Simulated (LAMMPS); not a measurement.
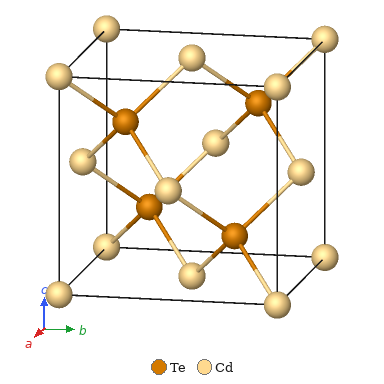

System: CdTe, space group F-43m (No. 216). The picture shows the conventional cell.

Structure:
```yaml
crystal:
  lattice:
    - [0.00000, 3.20500, 3.20500]
    - [3.20500, 0.00000, 3.20500]
    - [3.20500, 3.20500, 0.00000]
  atoms:
    - { symbol: Te, position: [0.75000, 0.75000, 0.75000] }
    - { symbol: Cd, position: [0.00000, 0.00000, 0.00000] }
```

Method: interatomic potential or force field; energies at scaled volumes of the given cell, shape and fractions fixed unless a setting frees them, counted from the fit's minimum, third-order Birch-Murnaghan fit (LAMMPS 22 Jul 2025 update 4).

method analytic-bond-order; potentials CdTeZn.bop.table.

Describe the result: the energy and pressure against volume. The volume takes the values 30.95, 31.61, 32.26, 32.92, 33.58, 34.24, 34.90 Å³/atom.

A third-order Birch–Murnaghan fit gives V0 = 34.09 Å³/atom, B0 = 36.9 GPa and B′ = 4.1. The energy is 39.33 meV/atom at volume 30.95 Å³/atom and 2.12 meV/atom at 34.90 Å³/atom; the lowest computed point is at volume 34.24 Å³/atom (0.07 meV/atom), and no other minimum shows. The pressure falls from 4.43 GPa at volume 30.95 Å³/atom to −0.83 GPa at 34.90 Å³/atom, and changes sign near 34.09 Å³/atom.

```csv
volume (Å³/atom),energy (meV/atom),pressure (GPa)
30.95,39.33,4.43
31.61,23.70,3.26
32.26,12.37,2.27
32.92,4.89,1.38
33.58,0.89,0.57
34.24,0.07,-0.16
34.90,2.12,-0.83
```

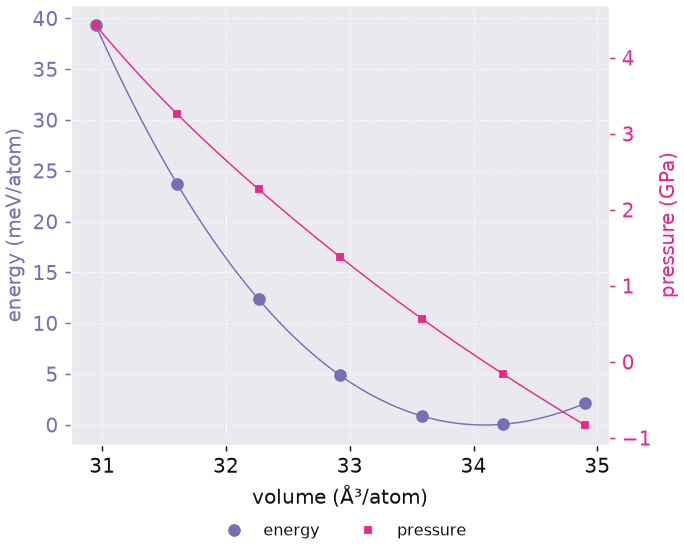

The LAMMPS run behind this took 0.19 s of wall time on one thread of Intel Xeon Platinum 8488C (Sapphire Rapids). Command: `lmp -in in.lammps -log none -nocite`. The host was shared with other jobs.
